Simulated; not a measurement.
# Cs₂Se: the best doping with electrons

Cs₂Se, cubic, space group Fm3̄m (No. 225), with a = 8.125 Å, at 300 K. The bands were computed in the unnamed code with LDA on 12 × 12 × 12 k-points. Transport follows from them with one relaxation time τ for all states and with bands that stay as they are when carriers are added.

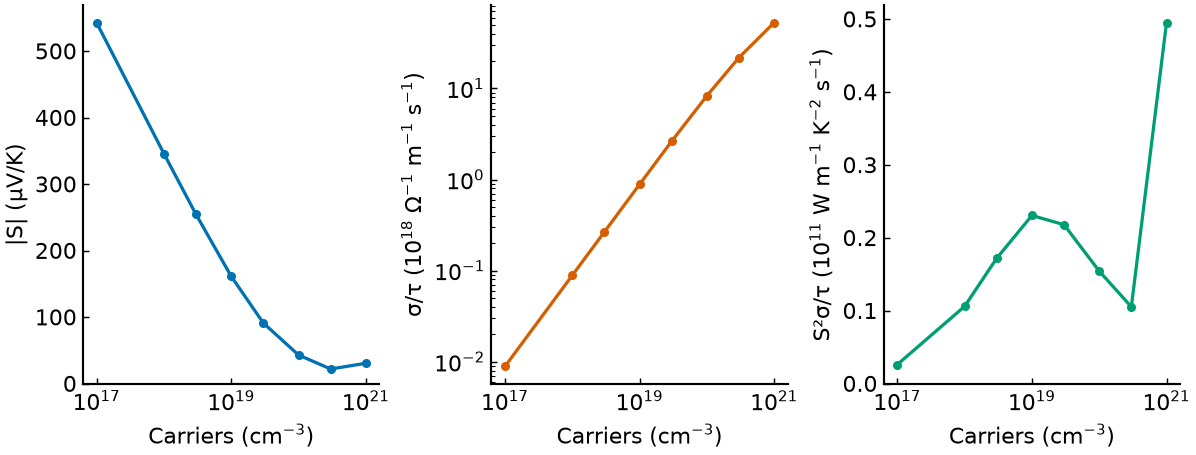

Here S²σ/τ still rises at 10²¹ cm⁻³, the heaviest doping shown, where |S| is 31 µV/K. To turn this into a power factor one needs τ, which these bands don't give: with τ = 10 fs it would be 5.0 µW cm⁻¹ K⁻². Whether the crystal can be doped that far is another question. Spin–orbit coupling is left out. The structure is taken as given: this run doesn't tell whether it is the form that the compound takes at room conditions.

Wall times in the study that this comes from, which may hold more runs than are used here (unnamed code, LDA, Cs2Se, 3 atoms, k-mesh 6×6×6, cutoff 420 eV), all on 2 threads of Arm Neoverse V1, shared host:

| run | dense mesh | runs | wall time |
| --- | --- | --- | --- |
| SCF | – | 2 | 2.6 to 3.5 s each |
| cell relaxation | – | 3 | 5.8 to 17 s each |
| SCF, dense-mesh levels and bands, from a saved state | 12×12×12 | 1 | 14 s |
| SCF and states at listed k-points, from a saved state | – | 1 | 11 s |
